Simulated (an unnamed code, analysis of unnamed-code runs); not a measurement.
# The vacancy V_Br in LiBr (Fm-3m) at charge 0, part 2 of 2

How does the lattice of LiBr (Fm-3m) respond to V_Br at charge 0, and which states lie at the filling edge? The model is a cell of 128 host atoms with 1 Br taken out.

unnamed code; plane-wave PAW DFT, PBE; relaxation and single points of a defect supercell.

So far: Starting point; Relaxation, PBE.

### 3. Single point

Level of this step: plane-wave PAW DFT, PBE; single point of a neutral defect supercell on the structure relaxed with PBE (unnamed code).

This run also reports how far each state near the gap is spread, and the spin density at the nuclei.

q0_M1.point/input.yaml

```yaml
crystal:
  checkpoint: "../q0_M1.relax_smeared.run"
  host: checkpoint
basis:
  ecutwfc: 420
  xc_grid: 2
hamiltonian:
  xc: pbe
kpoints:
  mp_grid: { grid: [1, 1, 1] }
magnetization:
  spin_polarized: true
  initial_magnetization: 1
  spin_locking: { lock_magnetization: hard }
scf:
  occupations: { method: fermi_dirac, width: 0.01 }
  max_iter: 80
output:
  forces: true
  eigenvalues: true
  charged_corrections:
    epsilon: 3.56
    static_epsilon: 12.63
    defect_position: [0.375, 0.375, 0.625]
  eigenstates: { localisation: true }
  populations: true
  efg: {}
  band_densities: [{ bands: [v1, v1] }, { bands: [c1, c1] }]
  write_density: true
  write_potential: true
  volumetric_format: npy
checkpoint:
  read: "../q0_M1.relax_smeared.run"
  write: "../q0_M1.point.run"
  compress: false
  write_wavefunctions: false
  write_every: 100000
```

Launch:

```
> dft run input.yaml --threads 4 --pin off --max-ram 7536MiB --backend cpu --events-out ev --progress --plain --runs-dir out
```

Numbers of over 12 decimals in the logs are rounded to 6 here.

Output:

```text
[...]
crystal.checkpoint: the structure is that of <dir>, a `relax` run, at its step 3: its result, under pbe at a charge of 0 e; 127 atoms read, 0 with a starting moment; crystal.structure_sha256 for this input is
[...]
Crystal: 127 atoms, lattice volume = 2674.915 Å³
Basis set: ecut = 420 eV, 52201 PW (Γ), exchange–correlation on 216×216×216 points (8 copies of the dense FFT grid, shifted against one another)
Bands: 444, of which v1, the nominal top of the filled ones, is band 317 counted from 1 (316 counted from 0)
Symmetry: 1 space group operations
[...]
k-points: 1
[...]
Stability of the state it starts from, as read at its close in the collinear treatment: not read negative (Ritz values of 1 − χ₀K, real part plus size of imaginary part, from 0.98 to 1.1, by its mixing steps under no symmetry); [...]
Starting moments: Σ|m| = 1 μB on 127 of 127 sites; this step starts from the density that it was given
[...]
SCF iter   1: F=—  HF=-188633.700868 eV  |F-HF|=—  |Δ(HF+E_count)|=         —  Δρ=4.85e-7 (↑4.66e-7 ↓4.85e-7)  dr2=3.06e-8  dr2_m=1.30e-10  M=1.000 μB ∫|m|=1.032 μB  β_m=0.30  ethr=1.53e-11  ⟨swp⟩=5.0  Hψ=2093  notcnv=0
[...]
SCF iter   2: F=-188633.700868 eV  HF=-188633.700868 eV  |F-HF|=1.14e-8  |Δ(HF+E_count)|=   8.88e-9  Δρ=3.70e-7 (↑3.56e-7 ↓3.70e-7)  dr2=1.81e-8  dr2_m=8.19e-11  M=1.000 μB ∫|m|=1.032 μB  ethr=4.83e-12  ⟨swp⟩=6.5  Hψ=3680  notcnv=0
SCF 1 converged in 2 iterations: F = -188633.700868 eV  dr2 = 1.81e-8
[...]
SCF converged after 2 iterations
[...]
Magnetization: 1.0000 μB (317.0000 up, 316.0000 down)
Absolute magnetization: 1.0320 μB (∫|ρ↑−ρ↓|, with the PAW one-centre terms)
[...]
Per-site moments (μB) at R_I (Å): [(1.5313662760279153e-5, 1.134450), (0.000130724, 1.135285), (0.000116401, 1.135762), [... 124 left out ...]
Free energy (F): -188633.700868 eV
[...]
Internal energy: -188633.700868 eV  (E = F + TS)
E sigma→0 (E₀):  -188633.700868 eV
Fermi energy:    5.875920 (↑ 6.176832, ↓ 4.118288) eV
[...]
--- Forces (eV/Å), atoms counted from 1 ---
  atom   1  Li    -0.00129414     0.00217760     0.00125661
  atom   2  Br     0.00138930     0.00582974    -0.00196030
  [... 13 atoms left out ...]
  atom  16  Br    -0.00533194     0.00152627     0.00124163
  [... 5 atoms left out ...]
  atom  22  Br    -0.00101638     0.00093827     0.00061931
  [... 23 atoms left out ...]
  atom  46  Li     0.00158512    -0.00271015    -0.00141961
  atom  47  Br     0.00097847    -0.00016803     0.00120182
  [... 4 atoms left out ...]
  atom  52  Li    -0.00176615    -0.00628727    -0.00002486
  atom  53  Br    -0.00118687     0.00179768     0.00100761
  atom  54  Li     0.00393685    -0.00472173     0.00032429
  [... 21 atoms left out ...]
  atom  76  Li    -0.00447535    -0.00139732    -0.00326355
  [... 1 atom left out ...]
  atom  78  Li    -0.00325802     0.00477584     0.00385360
  [... 5 atoms left out ...]
  atom  84  Li     0.00114773    -0.00280158     0.00475344
  [... 43 atoms left out ...]
  max |Σ_I F_I| component: 2.27e-5 eV/Å
--- PAW observables at the nuclei: V_zz in 10²¹ V/m², potentials from the cell's mean, atoms counted from 1 ---
  [... 30 lines on atoms farther from the defect left out ...]
  atom  16  Br V_zz =    +1.712563   η = 0.1026   by run symmetry: allowed
            electrostatic potential = -4905.221479 V   contact ρ = 293236.678219 e/Å³   contact ρ_s (e/Å³): all electrons +0.476394, valence +0.467469
  [... 10 lines on atoms farther from the defect left out ...]
  atom  22  Br V_zz =    +1.771989   η = 0.1198   by run symmetry: allowed
[...]
atom  46  Li V_zz =    +0.020865   η = 0.0244   by run symmetry: allowed
[...]
atom  47  Br V_zz =    +1.791834   η = 0.1067   by run symmetry: allowed
[...]
atom  52  Li V_zz =    +0.021356   η = 0.0244   by run symmetry: allowed
[...]
atom  53  Br V_zz =    +1.680387   η = 0.1252   by run symmetry: allowed
[...]
atom  54  Li V_zz =    +0.021284   η = 0.0259   by run symmetry: allowed
[...]
atom  76  Li V_zz =    +0.020991   η = 0.0988   by run symmetry: allowed
[...]
atom  78  Li V_zz =    +0.019876   η = 0.0409   by run symmetry: allowed
[...]
atom  84  Li V_zz =    +0.022599   η = 0.0674   by run symmetry: allowed
[...]
--- Band table (eV) ---
[...]
--- Löwdin populations: 127 sites ---
  site symbol       q [e]    m [muB]
     0     Li      2.3762     0.0001
     1     Br      7.5602     0.0002
  [... 13 atoms left out ...]
    15     Br      7.5612     0.0109
  [... 5 atoms left out ...]
    21     Br      7.5610     0.0109
  [... 23 atoms left out ...]
    45     Li      2.4227     0.0865
    46     Br      7.5611     0.0110
  [... 4 atoms left out ...]
    51     Li      2.4240     0.0888
    52     Br      7.5612     0.0109
    53     Li      2.4236     0.0879
  [... 21 atoms left out ...]
    75     Li      2.4237     0.0881
  [... 1 atom left out ...]
    77     Li      2.4237     0.0883
  [... 5 atoms left out ...]
    83     Li      2.4235     0.0878
  [... 43 atoms left out ...]
  spilling = 0.006798 (of n_electrons = 633.000000)
--- Band densities, each state counted as filled ---
  window                                       electrons  max residual (eV)  cut levels
  bands: [v1, v1]                    1.000000 + 1.000000             2.9e-4           0
  bands: [c1, c1]                    1.000000 + 1.000000             1.4e-4           0
```

Run time: 26 s. Hardware: 4 threads of AMD EPYC 9R45, shared host; peak memory 5.7 GiB.

From eigenstates.tsv, first k-point; energies on the run's zero. The participation number counts the atoms that a state is spread over, of 127; bands count from 0.

| spin | band | energy (eV) | occupation | participation | largest share on | share |
| --- | --- | --- | --- | --- | --- | --- |
| down | 310 | 1.782 | 1.00 | 40.5 | Br71 | 0.06 |
| down | 311 | 1.788 | 1.00 | 37.6 | Br83 | 0.07 |
| down | 312 | 1.788 | 1.00 | 37.4 | Br20 | 0.07 |
| down | 313 | 1.905 | 1.00 | 71.5 | Br83 | 0.02 |
| down | 314 | 1.905 | 1.00 | 70.8 | Br121 | 0.02 |
| down | 315 | 1.906 | 1.00 | 70.7 | Br121 | 0.02 |
| down | 316 | 6.321 | 0.00 | 17.1 | Li52 | 0.10 |
| down | 317 | 6.994 | 0.00 | 102.7 | Li52 | 0.02 |
| down | 318 | 7.556 | 0.00 | 106.1 | Br97 | 0.01 |
| down | 319 | 7.556 | 0.00 | 106.4 | Br103 | 0.01 |
| down | 320 | 7.556 | 0.00 | 105.6 | Br18 | 0.01 |
| up | 311 | 1.786 | 1.00 | 37.6 | Br83 | 0.07 |
| up | 312 | 1.786 | 1.00 | 37.4 | Br20 | 0.07 |
| up | 313 | 1.904 | 1.00 | 71.2 | Br83 | 0.02 |
| up | 314 | 1.904 | 1.00 | 70.4 | Br121 | 0.02 |
| up | 315 | 1.905 | 1.00 | 70.3 | Br121 | 0.02 |
| up | 316 | 5.431 | 1.00 | 10.8 | Li52 | 0.12 |
| up | 317 | 6.922 | 0.00 | 120.7 | Li122 | 0.01 |
| up | 318 | 7.551 | 0.00 | 107.7 | Br97 | 0.01 |
| up | 319 | 7.551 | 0.00 | 110.8 | Li3 | 0.01 |
| up | 320 | 7.551 | 0.00 | 109.2 | Li56 | 0.01 |
| up | 321 | 7.606 | 0.00 | 97.9 | Br121 | 0.03 |

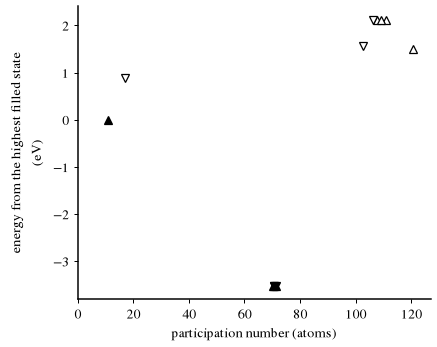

States next to the filling edge at the first k-point: energy against spread. Filled marks are occupied, open marks empty; triangles up and down are the spins.

Under PBE at the zone centre alone, the highest filled state is spin up, spread over 11 of 127 atoms, and the lowest empty one, 0.89 eV above it, is spin down, spread over 17 of 127 atoms.

Valence electrons by atom (Löwdin), nearest atoms first, with the excess over far atoms of the same element, which can also hold differences between inequivalent host sites (the log counts sites from 0):

| atom | distance from the centre (Å) | electrons | excess |
| --- | --- | --- | --- |
| Li52 | 2.72 | 2.424 | 0.047 |
| Li54 | 2.72 | 2.424 | 0.047 |
| Li78 | 2.72 | 2.424 | 0.047 |
| Li84 | 2.73 | 2.424 | 0.047 |
| Li76 | 2.73 | 2.424 | 0.047 |
| Li46 | 2.73 | 2.423 | 0.046 |
| Br22 | 3.86 | 7.561 | 0.001 |
| Br47 | 3.86 | 7.561 | 0.001 |

The atoms' spheres hold 0.23 of the 1 μB, none over 0.03 μB.

Contact couplings A = (2/3) μ0 ge μB gN μN ρs / (2S h), for each element's most abundant magnetic isotope:

| atom | isotope | distance from the centre (Å) | contact spin density (e/Å³) | A (MHz) |
| --- | --- | --- | --- | --- |
| Br69 | 79Br | 3.87 | 0.483 | 80.5 |
| Br51 | 79Br | 3.87 | 0.481 | 80.1 |
| Br22 | 79Br | 3.86 | 0.480 | 79.9 |
| Br77 | 79Br | 3.87 | 0.480 | 79.9 |
| Br40 | 79Br | 3.86 | 0.479 | 79.8 |
| Br44 | 79Br | 3.87 | 0.479 | 79.8 |
| Br47 | 79Br | 3.86 | 0.479 | 79.7 |
| Br53 | 79Br | 3.86 | 0.479 | 79.7 |
| Br38 | 79Br | 3.87 | 0.478 | 79.6 |
| Br14 | 79Br | 3.86 | 0.477 | 79.5 |

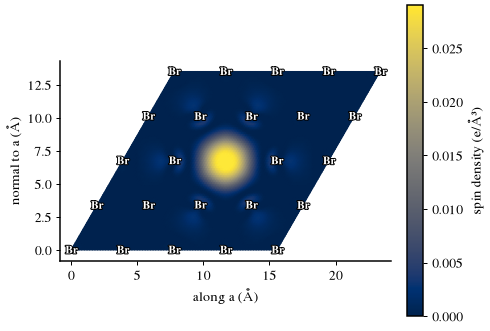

Spin density in the ac plane at fractional y = 0.375, through the centre, with atoms of Br within 0.45 Å of it.

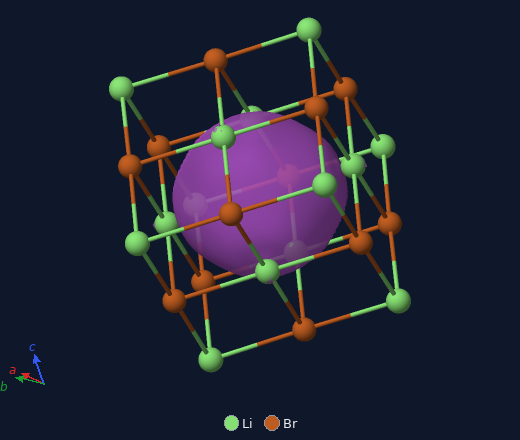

Surface of spin density = 0.0047 e/Å³, which holds about 70 % of the integral of its size. Atoms within 5.5 Å of the centre are drawn.

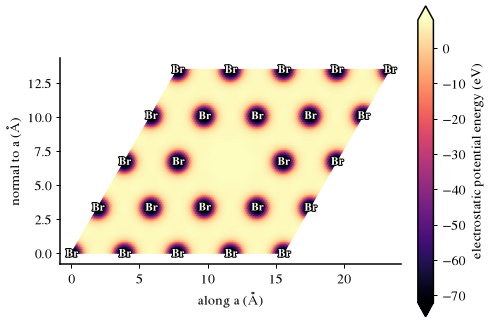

Electrostatic potential energy in the ac plane at fractional y = 0.375, through the centre, with atoms of Br within 0.45 Å of it. With pseudopotentials it is smooth inside the atoms' cores, unlike the true potential.

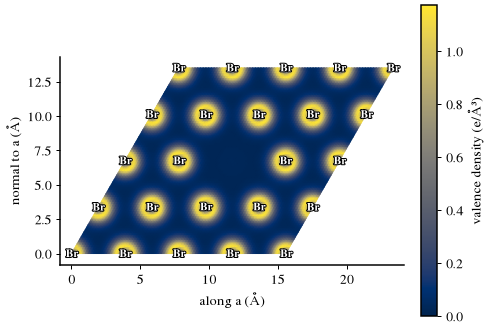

Valence density in the ac plane at fractional y = 0.375, through the centre, with atoms of Br within 0.45 Å of it. It is the smooth field of the valence electrons, not physical close to the nuclei.

From the caveats of place-levels on the PBE run of this state at the zone centre alone, each cut to its opening words:

- charge 0 (1 μB): its only k-point is the zone centre, where a defect's energies can be off by tenths of an eV or more

### 4. Summary of results

* charge: 0
* total moment: 1.00 μB, locked in the input
* energy gained in the first finished relaxation of this state as set up: 0.27 eV, from the randomly displaced start
* largest displacement from the ideal sites: 0.04 Å
* atoms nearest to the centre: Li 2.72, Li 2.72, Li 2.72, Li 2.73, Li 2.73, Li 2.73 Å
* highest filled state at the first k-point: spin up, spread over 11 of 127 atoms
* lowest empty state at the first k-point: 0.89 eV above it, spin down, spread over 17 of 127 atoms
* largest contact hyperfine coupling: 80 MHz (79Br, Br69)

**Reading.** At charge 0 the cell relaxes by 0.27 eV from its start (a figure that depends in part on that start) in its first finished relaxation; after the last one (PBE) atoms stand up to 0.04 Å from the ideal sites; at the first k-point the highest filled state is spread over 11 of 127 atoms and the lowest empty one lies 0.89 eV above it. place-levels (PBE) holds charge 0 at 1 μB, and puts (+1/0) at 3.95 eV above the valence top, with a gap of 4.91 eV. The energy fell by 0.272 eV from the randomly displaced start; against the sites as typed, Li52 ends farthest off, by 0.04 Å, once the mean shift is taken out. Keep in mind: PBE makes the gap too small and tends to spread out bound carriers.

[Logs are printed without paths, hosts, clocks, repeated set-up lines and the standing remarks that a program may print on its own settings, such as how far it seeks lower states.]

[Hosts, paths, dates, database ids (printed as entryN), source tags and the programs' standing remarks are cut or masked in the printed files.]

[A defect's name tells the site on which it was built; relaxed atoms can leave that site.]

[For some hosts the program warned that the k-mesh of the response run may be too coarse for force constants and the static dielectric constant; such warnings are not shown here.]
